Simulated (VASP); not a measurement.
# Core-hole spectrum of GaP

Aim: an X-ray absorption edge of GaP by the supercell core-hole method. The cell is of the wurtzite type, one of the forms listed for this formula. The start is a computed cell from the Materials Project.

Program: VASP 6.6.1. Level of theory: LDA; plane waves and PAW (Ga_d, P), in the first sound run; inputs show where later runs differ. Results are calculated unless marked as measured.

## 1. The host crystal

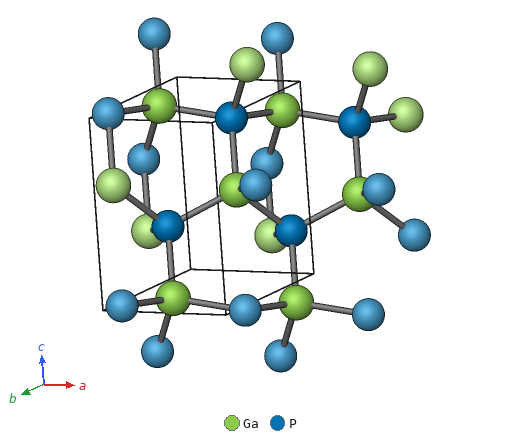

Start, viewed from a free direction; gallium green, phosphorus blue. 2×1×1 cells are drawn. Some periodic images of atoms are drawn too.

Coordinates:

```
Ga P
1.0
     3.84172    0.00000    0.00000
    -1.92086    3.32703    0.00000
     0.00000    0.00000    6.33293
Ga P
2 2
Cartesian
  0.0000 2.2180 0.0003
  1.9209 1.1090 3.1668
  0.0000 2.2180 2.3682
  1.9209 1.1090 5.5346
```

## 2. Relaxation

The atoms are relaxed first inside the given cell, which is kept (ISIF = 2), since local probes depend on the positions.

Input file INCAR:

```
SYSTEM = GaP
PREC = Accurate
ENCUT = 400
EDIFF = 1E-06
NELM = 100
ISMEAR = 0
SIGMA = 0.05
LREAL = .FALSE.
ALGO = Normal
GGA = CA
NBANDS = 24
LWAVE = .FALSE.
LCHARG = .FALSE.
KPAR = 8
IBRION = 2
NSW = 60
ISIF = 2
EDIFFG = -0.01
```

Input file POSCAR:

```
GaP
1.0
    3.8417188846      0.0000000000      0.0000000000
   -1.9208594423      3.3270261483      0.0000000000
    0.0000000000      0.0000000000      6.3329327300
Ga P
2 2
Direct
    0.3333333333      0.6666666667      0.0000544900
    0.6666666667      0.3333333333      0.5000544900
    0.3333333333      0.6666666667      0.3739455100
    0.6666666667      0.3333333333      0.8739455100
```

Input file KPOINTS:

```
Automatic mesh
0
Gamma
7 7 4
0 0 0
```

PAW data sets: Ga_d and P (PBE family, release 64).

On the command line:

```
$ mpirun -np 8 vasp_std
```

The program printed:

```text
[banner, memory and clock lines left out]
running    8 mpi-ranks, on    1 nodes
 distrk:  each k-point on    1 cores,    8 groups
 distr:  one band on    1 cores,    1 groups

 POSCAR found type information on POSCAR GaP
 POSCAR found :  2 types and       4 ions
|                                                                             |
|           W    W    AA    RRRRR   N    N  II  N    N   GGGG   !!!           |
|           W    W   A  A   R    R  NN   N  II  NN   N  G    G  !!!           |
|           W    W  A    A  R    R  N N  N  II  N N  N  G       !!!           |
|           W WW W  AAAAAA  RRRRR   N  N N  II  N  N N  G  GGG   !            |
|           WW  WW  A    A  R   R   N   NN  II  N   NN  G    G                |
|           W    W  A    A  R    R  N    N  II  N    N   GGGG   !!!           |
|                                                                             |
|     For optimal performance we recommend to set                             |
|       NCORE = 2 up to number-of-cores-per-socket                            |
|     NCORE specifies how many cores store one orbital (NPAR=cpu/NCORE).      |
|     This setting can greatly improve the performance of VASP for DFT.       |
|     The default, NCORE=1 might be grossly inefficient on modern             |
|     multi-core architectures or massively parallel machines. Do your        |
|     Unfortunately you need to use the default for GW and RPA                |
|     calculations (for HF NCORE is supported but not extensively tested      |
|     yet).                                                                   |
|                                                                             |

|                                                                             |
|               ----> ADVICE to this user running VASP <----                  |
|                                                                             |
|     You enforced a specific xc type in the INCAR file but a different       |
|     [... a line on the potential file left out ...]
|     I HOPE YOU KNOW WHAT YOU ARE DOING!                                     |
|                                                                             |

 LDA part: xc-table for (Slater(with rela. corr.)+CA(PZ))
 , standard interpolation
 POSCAR, INCAR and KPOINTS ok, starting setup
 FFT: planning ... GRIDC
 FFT: planning ... GRID_SOFT
 FFT: planning ... GRID
 WAVECAR not read
 entering main loop
       N       E                     dE             d eps       ncg     rms          rms(c)
DAV:   1     0.217989962354E+03    0.21799E+03   -0.15216E+04  1184   0.189E+03
DAV:   2     0.207617963912E+01   -0.21591E+03   -0.20935E+03  1272   0.423E+02
DAV:   3    -0.209412066350E+02   -0.23017E+02   -0.22914E+02  1392   0.115E+02
DAV:   4    -0.215828550901E+02   -0.64165E+00   -0.64111E+00  1480   0.213E+01
DAV:   5    -0.215968586524E+02   -0.14004E-01   -0.13997E-01  1488   0.270E+00    0.498E+00
DAV:   6    -0.210329943265E+02    0.56386E+00   -0.10901E+00  1656   0.161E+01    0.290E+00
DAV:   7    -0.209490639753E+02    0.83930E-01   -0.38309E-01  1400   0.352E+00    0.121E+00
DAV:   8    -0.209412552685E+02    0.78087E-02   -0.64013E-02  1472   0.330E+00    0.219E-01
DAV:   9    -0.209405711639E+02    0.68410E-03   -0.95850E-03  1512   0.178E+00    0.632E-02
DAV:  10    -0.209405444260E+02    0.26738E-04   -0.10644E-03  1560   0.371E-01    0.338E-02
DAV:  11    -0.209405788517E+02   -0.34426E-04   -0.19082E-04  1728   0.117E-01    0.250E-02
DAV:  12    -0.209405694100E+02    0.94417E-05   -0.33267E-05  1496   0.498E-02    0.156E-02
DAV:  13    -0.209405692715E+02    0.13849E-06   -0.18896E-06  1104   0.822E-03
   1 F= -.20940569E+02 E0= -.20940569E+02  d E =-.209406E+02
 curvature:   0.00 expect dE= 0.000E+00 dE for cont linesearch  0.000E+00
 trial: gam= 0.00000 g(F)=  0.823E-05 g(S)=  0.000E+00 ort = 0.000E+00 (trialstep = 0.100E+01)
 search vector abs. value=  0.823E-05
 reached required accuracy - stopping structural energy minimisation
```

Elapsed: 7.6 s, on 8 MPI ranks of AMD EPYC 7R43, shared host; peak memory 1.1 GiB; 55 s of CPU time.

Lines that name or quote the potential files are left out of all logs, and their timing lines are given in words.

Parts of OUTCAR (step 2):

```text
ion  position               nearest neighbor table
   1  0.333  0.667  0.000-   4 2.36   4 2.36   4 2.36   3 2.37
   2  0.667  0.333  0.500-   3 2.36   3 2.36   3 2.36   4 2.37
   3  0.333  0.667  0.374-   2 2.36   2 2.36   2 2.36   1 2.37
   4  0.667  0.333  0.874-   1 2.36   1 2.36   1 2.36   2 2.37

  LATTYP: Found a hexagonal cell.
 ALAT       =     3.8417188846
 C/A-ratio  =     1.6484633364

 Subroutine GETGRP returns: Found 12 space group operations
 (whereof  6 operations were pure point group operations)

The static configuration has the point symmetry C_3v.
 The point group associated with its full space group is C_6v.

 Found     24 irreducible k-points:

   k-points           NKPTS =     24   k-points in BZ     NKDIM =     24   number of bands    NBANDS=     24

   dimension x,y,z NGX =    28 NGY =   28 NGZ =   42
   dimension x,y,z NGXF=    56 NGYF=   56 NGZF=   84

   ENCUT  =  400.0 eV  29.40 Ry    5.42 a.u.   6.26  6.26 10.33*2*pi/ulx,y,z

   NELECT =      36.0000    total number of electrons

 k-points in reciprocal lattice and weights: Automatic mesh
   0.00000000  0.00000000  0.00000000       0.005
   0.14285714  0.00000000  0.00000000       0.031
   0.28571429 -0.00000000  0.00000000       0.031
   0.42857143 -0.00000000  0.00000000       0.031
   0.14285714  0.14285714  0.00000000       0.031
   0.28571429  0.14285714  0.00000000       0.061
   0.42857143  0.14285714  0.00000000       0.031
   0.28571429  0.28571429  0.00000000       0.031
   0.00000000  0.00000000  0.25000000       0.010
[...]
0.42857143  0.14285714  0.50000000       0.031
   0.28571429  0.28571429  0.50000000       0.031

 average (electrostatic) potential at core
       1 -65.0224       2 -65.0224       3 -83.3474       4 -83.3474

 E-fermi :   4.7816

 k-point     1 :       0.0000    0.0000    0.0000
  band No.  band energies     occupation
    ...
     14       3.2706      2.00000
     15       3.2706      2.00000
     16       4.3440      2.00000
     17       4.5320      2.00000
     18       4.5320      2.00000
     19       5.7460      0.00000
     20       6.1845      0.00000
     21       8.0888      0.00000
     22       8.0888      0.00000
     23       8.4689      0.00000
    ...

 k-point     2 :       0.1429    0.0000    0.0000
  band No.  band energies     occupation
    ...
     14       1.8054      2.00000
     15       2.8704      2.00000
     16       2.9418      2.00000
     17       4.0607      2.00000
     18       4.2579      2.00000
     19       6.6412      0.00000
     20       7.0957      0.00000
     21       8.1643      0.00000
     22       8.5667      0.00000
     23       8.8808      0.00000
    ...

 k-point     3 :       0.2857   -0.0000    0.0000
  band No.  band energies     occupation
    ...
     14       0.2250      2.00000
     15       0.8245      2.00000
     16       2.2093      2.00000
     17       3.2053      2.00000
     18       3.7173      2.00000
     19       6.2907      0.00000
     20       7.4704      0.00000
     21       8.6479      0.00000
     22       9.1148      0.00000
     23       9.2417      0.00000
    ...

  Total       -1.4509300     -1.4509300     -1.4651635      0.0000000      0.0000000      0.0000000
  in kB      -28.7190693    -28.7190693    -29.0008008      0.0000000      0.0000000      0.0000000
  external PRESSURE =     -28.8129798 kB  Pullay stress =       0.0000000 kB

  energy-cutoff  :      400.00
  volume of cell :       80.94
      direct lattice vectors                 reciprocal lattice vectors
     3.841718885  0.000000000  0.000000000     0.260300150  0.150284361  0.000000000
    -1.920859442  3.327026148  0.000000000     0.000000000  0.300568723  0.000000000
     0.000000000  0.000000000  6.332932730     0.000000000  0.000000000  0.157904725

 POSITION                                       TOTAL-FORCE (eV/Angst)
 -----------------------------------------------------------------------------------
     -0.00000      2.21802      0.00035         0.000000      0.000000     -0.006531
      1.92086      1.10901      3.16681        -0.000000     -0.000000     -0.006531
     -0.00000      2.21802      2.36817        -0.000000     -0.000000      0.006531
      1.92086      1.10901      5.53464         0.000000      0.000000      0.006531
 -----------------------------------------------------------------------------------
    total drift:                               -0.000000     -0.000000      0.000028

  FREE ENERGIE OF THE ION-ELECTRON SYSTEM (eV)
  ---------------------------------------------------
  free  energy   TOTEN  =       -20.9405692715 eV

  energy  without entropy=      -20.9405692715  energy(sigma->0) =      -20.94056927

 reached required accuracy - stopping structural energy minimisation

[... 3 further parts left out ...]
```

The PAW data sets were made with PBE, though LDA sets exist; this is a small mismatch. The run keeps the 12 symmetry operations of its start, so it cannot find a distortion of lower symmetry.

No atom moved by 0.005 Å in the relaxation.

This step gave:

```
free energy (TOTEN) : -20.94 eV
Fermi energy        : 4.782 eV
pressure            : -2.881 GPa
```

At LDA, with these data sets, the largest force is down to 0.0065 eV/Å.

## 3. Supercell without a hole

This step: LDA; plane waves and PAW (Ga_d, Ga_d, P) (VASP 6.6.1).

System of this step: GaP. Symmetry: P6_3mc, No. 186, hexagonal system. Conventional cell: a = 3.842 Å, b = 3.842 Å, c = 6.333 Å, α = 90.00°, β = 90.00°, γ = 120.00°. Nearest to Ga lie 4 P at 2.36 to 2.37 Å. Nearest to P lie 4 Ga at 2.36 to 2.37 Å. Farther neighbours are not listed.

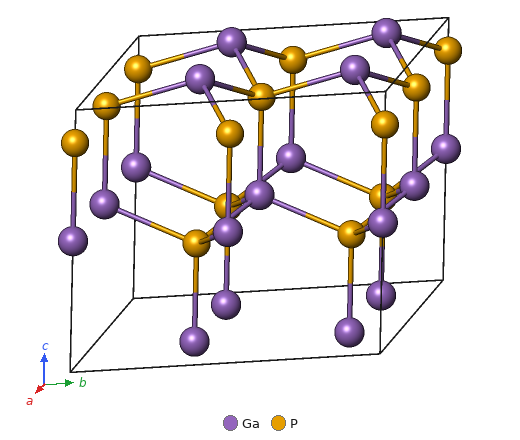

The cell of this step (gallium purple, phosphorus orange). Some periodic images of atoms are drawn too.

The cell without a hole gives, with ICORELEVEL = 1, the Kohn-Sham core levels of the initial state. It is a supercell, which puts a hole 6.3 Å from its nearest image.

Input file INCAR:

```
SYSTEM = GaP
PREC = Accurate
ENCUT = 400
EDIFF = 1E-06
NELM = 100
ISMEAR = 0
SIGMA = 0.05
LREAL = .FALSE.
ALGO = Normal
GGA = CA
NBANDS = 89
LWAVE = .FALSE.
LCHARG = .FALSE.
NCORE = 8
ICORELEVEL = 1
```

Input file POSCAR:

```
GaP
1.0
    7.6834377600      0.0000000000      0.0000000000
   -3.8417188800      6.6540523000      0.0000000000
    0.0000000000      0.0000000000      6.3329327300
Ga Ga P
1 7 8
Direct
    0.1666666650      0.3333333350      0.0000544900
    0.1666666650      0.8333333350      0.0000544900
    0.6666666650      0.3333333350      0.0000544900
    0.6666666650      0.8333333350      0.0000544900
    0.3333333350      0.1666666650      0.5000544900
    0.3333333350      0.6666666650      0.5000544900
    0.8333333350      0.1666666650      0.5000544900
    0.8333333350      0.6666666650      0.5000544900
    0.1666666650      0.3333333350      0.3739455100
    0.1666666650      0.8333333350      0.3739455100
    0.6666666650      0.3333333350      0.3739455100
    0.6666666650      0.8333333350      0.3739455100
    0.3333333350      0.1666666650      0.8739455100
    0.3333333350      0.6666666650      0.8739455100
    0.8333333350      0.1666666650      0.8739455100
    0.8333333350      0.6666666650      0.8739455100
```

Input file KPOINTS:

```
Automatic mesh
0
Gamma
2 2 2
0 0 0
```

The projector-augmented-wave data sets are Ga_d, Ga_d and P (PBE family, release 64).

On the command line:

```
$ mpirun -np 8 vasp_std
```

The program printed:

```text
[banner, memory and clock lines left out]
running    8 mpi-ranks, on    1 nodes
 distrk:  each k-point on    8 cores,    1 groups
 distr:  one band on    8 cores,    1 groups

 POSCAR found type information on POSCAR GaGaP
 POSCAR found :  3 types and      16 ions
 [... a notice as in an earlier step ...]

 [... a notice as in an earlier step ...]

 LDA part: xc-table for (Slater(with rela. corr.)+CA(PZ))
 , standard interpolation
 POSCAR, INCAR and KPOINTS ok, starting setup
 FFT: planning ... GRIDC
 FFT: planning ... GRID_SOFT
 FFT: planning ... GRID
 WAVECAR not read
 entering main loop
       N       E                     dE             d eps       ncg     rms          rms(c)
DAV:   1     0.141065815241E+04    0.14107E+04   -0.52505E+04   776   0.206E+03
DAV:   2     0.202387415860E+03   -0.12083E+04   -0.11529E+04   768   0.608E+02
DAV:   3    -0.609804601255E+02   -0.26337E+03   -0.24873E+03   856   0.194E+02
DAV:   4    -0.843190005227E+02   -0.23339E+02   -0.22907E+02   868   0.570E+01
DAV:   5    -0.859257530306E+02   -0.16068E+01   -0.16017E+01  1048   0.150E+01    0.101E+01
DAV:   6    -0.835759159967E+02    0.23498E+01   -0.46363E+00  1063   0.177E+01    0.590E+00
DAV:   7    -0.832336713190E+02    0.34224E+00   -0.19163E+00   854   0.415E+00    0.228E+00
DAV:   8    -0.832087637282E+02    0.24908E-01   -0.33907E-01   830   0.452E+00    0.584E-01
DAV:   9    -0.832069794762E+02    0.17843E-02   -0.52104E-02   920   0.244E+00    0.160E-01
DAV:  10    -0.832077660986E+02   -0.78662E-03   -0.12212E-02   950   0.111E+00    0.897E-02
DAV:  11    -0.832079092651E+02   -0.14317E-03   -0.16888E-03   903   0.350E-01    0.559E-02
DAV:  12    -0.832079711749E+02   -0.61910E-04   -0.46299E-04   928   0.239E-01    0.208E-02
DAV:  13    -0.832079650985E+02    0.60765E-05   -0.11158E-04   836   0.152E-01    0.929E-03
DAV:  14    -0.832079693562E+02   -0.42577E-05   -0.46478E-05   960   0.305E-02    0.904E-03
DAV:  15    -0.832079698576E+02   -0.50148E-06   -0.15714E-06   534   0.272E-02
   1 F= -.83207970E+02 E0= -.83207970E+02  d E =-.472285E-12
```

It took 18 s on 8 MPI ranks; peak memory 0.8 GiB.

OUTCAR, selected parts (step 3):

```text
  LATTYP: Found a hexagonal cell.
 ALAT       =     7.6834377600
 C/A-ratio  =     0.8242316692

 Subroutine GETGRP returns: Found  6 space group operations
 (whereof  2 operations were pure point group operations)

The static configuration has the point symmetry C_1h.
 The point group associated with its full space group is C_3v.

 Found      4 irreducible k-points:

   k-points           NKPTS =      4   k-points in BZ     NKDIM =      4   number of bands    NBANDS=     89

   dimension x,y,z NGX =    50 NGY =   50 NGZ =   42
   dimension x,y,z NGXF=   100 NGYF=  100 NGZF=   84

   ENCUT  =  400.0 eV  29.40 Ry    5.42 a.u.  12.53 12.53 10.33*2*pi/ulx,y,z

   NELECT =     144.0000    total number of electrons

 the core state eigenenergies are
   1-  1s -10219.7176  2s  -1253.1281  2p  -1089.5932  3s   -138.9085  3p    -89.6315

   2-  1s -10219.7140  2s  -1253.1246  2p  -1089.5897  3s   -138.9067  3p    -89.6297

   3-  1s -10219.7140  2s  -1253.1246  2p  -1089.5897  3s   -138.9067  3p    -89.6297

   4-  1s -10219.7140  2s  -1253.1246  2p  -1089.5897  3s   -138.9067  3p    -89.6297

   5-  1s -10219.7144  2s  -1253.1250  2p  -1089.5901  3s   -138.9069  3p    -89.6300

   6-  1s -10219.7144  2s  -1253.1250  2p  -1089.5901  3s   -138.9069  3p    -89.6300

   7-  1s -10219.7144  2s  -1253.1250  2p  -1089.5901  3s   -138.9069  3p    -89.6300

   8-  1s -10219.7150  2s  -1253.1256  2p  -1089.5907  3s   -138.9073  3p    -89.6303

   9-  1s  -2072.7191  2s   -163.0554  2p   -113.5124
  10-  1s  -2072.7190  2s   -163.0553  2p   -113.5123
  11-  1s  -2072.7190  2s   -163.0553  2p   -113.5123
  12-  1s  -2072.7190  2s   -163.0553  2p   -113.5123
  13-  1s  -2072.7190  2s   -163.0553  2p   -113.5123
  14-  1s  -2072.7190  2s   -163.0553  2p   -113.5123
  15-  1s  -2072.7190  2s   -163.0553  2p   -113.5123
  16-  1s  -2072.7190  2s   -163.0553  2p   -113.5123

 E-fermi :   4.7981

 k-point     1 :       0.0000    0.0000    0.0000
  band No.  band energies     occupation
    ...
     68       3.3251      2.00000
     69       3.3251      2.00000
     70       4.3639      2.00000
     71       4.5561      2.00000
     72       4.5561      2.00000
     73       5.7478      0.00000
     74       5.9135      0.00000
     75       5.9135      0.00000
     76       5.9135      0.00000
     77       6.2020      0.00000
    ...

 k-point     2 :       0.5000    0.0000    0.0000
  band No.  band energies     occupation
    ...
     68       2.3807      2.00000
     69       3.4777      2.00000
     70       3.4777      2.00000
     71       3.8700      2.00000
     72       3.8700      2.00000
     73       6.4132      0.00000
     74       6.4132      0.00000
     75       7.1170      0.00000
     76       7.1170      0.00000
     77       7.4741      0.00000
    ...

  Total       -4.6868899     -4.6868899     -6.9343594      0.0000000     -0.0000000      0.0000000
  in kB      -23.1925592    -23.1925593    -34.3139145      0.0000000     -0.0000000      0.0000000
  external PRESSURE =     -26.8996776 kB  Pullay stress =       0.0000000 kB

  energy-cutoff  :      400.00
  volume of cell :      323.78
      direct lattice vectors                 reciprocal lattice vectors
     7.683437760  0.000000000  0.000000000     0.130150075  0.075142181  0.000000000
    -3.841718880  6.654052300  0.000000000     0.000000000  0.150284361  0.000000000
     0.000000000  0.000000000  6.332932730     0.000000000  0.000000000  0.157904725

 POSITION                                       TOTAL-FORCE (eV/Angst)
 -----------------------------------------------------------------------------------
     -0.00000      2.21802      0.00035        -0.000000      0.000000     -0.000646
     -1.92086      5.54504      0.00035         0.000073      0.000042     -0.000634
      3.84172      2.21802      0.00035        -0.000000     -0.000085     -0.000634
      1.92086      5.54504      0.00035        -0.000073      0.000042     -0.000634
      1.92086      1.10901      3.16681         0.000001     -0.000001     -0.000606
      0.00000      4.43603      3.16681        -0.000000      0.000001     -0.000606
      5.76258      1.10901      3.16681        -0.000001     -0.000001     -0.000606
      3.84172      4.43603      3.16681        -0.000000      0.000000     -0.000676
     -0.00000      2.21802      2.36817        -0.000000      0.000000      0.000768
     -1.92086      5.54504      2.36817         0.000020      0.000012      0.000611
      3.84172      2.21802      2.36817        -0.000000     -0.000023      0.000611
      1.92086      5.54504      2.36817        -0.000020      0.000012      0.000611
      1.92086      1.10901      5.53464         0.000197     -0.000114      0.000598
      0.00000      4.43603      5.53464         0.000000      0.000227      0.000598
      5.76258      1.10901      5.53464        -0.000197     -0.000114      0.000598
      3.84172      4.43603      5.53464        -0.000000      0.000000      0.000647
 -----------------------------------------------------------------------------------
    total drift:                               -0.000010      0.000008     -0.000699

  FREE ENERGIE OF THE ION-ELECTRON SYSTEM (eV)
  ---------------------------------------------------
  free  energy   TOTEN  =       -83.2079698576 eV

  energy  without entropy=      -83.2079698576  energy(sigma->0) =      -83.20796986

[... 4 further parts left out ...]
```

These are scalar-relativistic Kohn-Sham levels of the ground state, with no core hole, so they are not binding energies.

Numbers from this step:

```yaml
free_energy_toten: -83.2080 eV
fermi_energy: 4.798 eV
pressure: -2.690 GPa
```

The two shallowest core shells, for the first atom of each element alone. Core levels, by row:

| atom | shell | level below the valence-band top (eV) |
| --- | --- | --- |
| Ga1 | 3s | 143.5 |
| Ga1 | 3p | 94.19 |
| P9 | 2s | 167.6 |
| P9 | 2p | 118.1 |

(Part 1 of 2 ends here.)

[Lines on the potential files, build, host, timing and source positions are cut from VASP's logs without a mark.]

[Logs are printed without paths, hosts, clocks, repeated set-up lines and the standing remarks that a program may print on its own settings, such as how far it seeks lower states.]

[Hosts, paths, dates, database ids (printed as entryN), source tags and the programs' standing remarks are cut or masked in the printed files.]
